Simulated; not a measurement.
# How the atoms sit in LiIn

LiIn (space group Fd3̄m, No. 227), with a = 6.904 Å. This is the relaxed structure, by PBE.

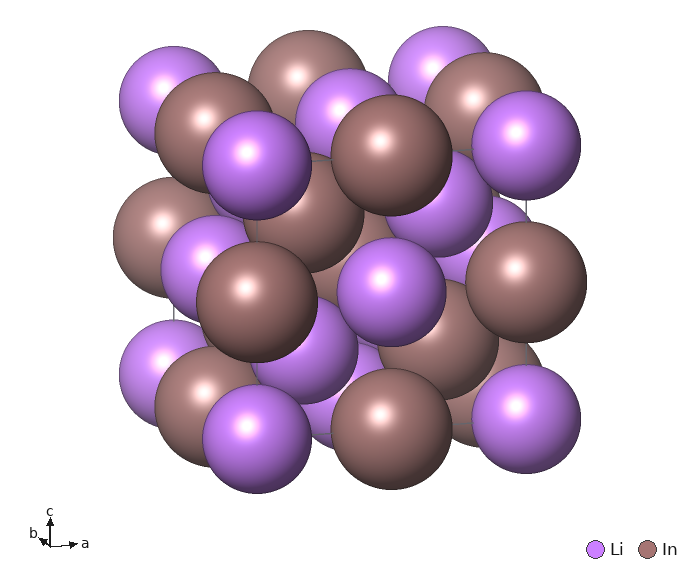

Balls are drawn so that nearest neighbours touch.

Each Li has ten In and four Li neighbours, eight at 2.99 Å and six at 3.45 Å. Around each In lie four In and four Li, at the corners of a regular cube, 2.99 Å away.

The conventional cell holds 8 formula units in 329.1 Å³, which makes a density of 4.92 g/cm³. Whether LiIn takes this structure at room conditions isn't tested here.

Cost of the run (cell relaxation, PBE, LiIn, 4 atoms, k-mesh 10×10×10, cutoff 420 eV): 13 s of wall time on 1 thread of Intel Xeon Platinum 8488C (Sapphire Rapids), shared host.
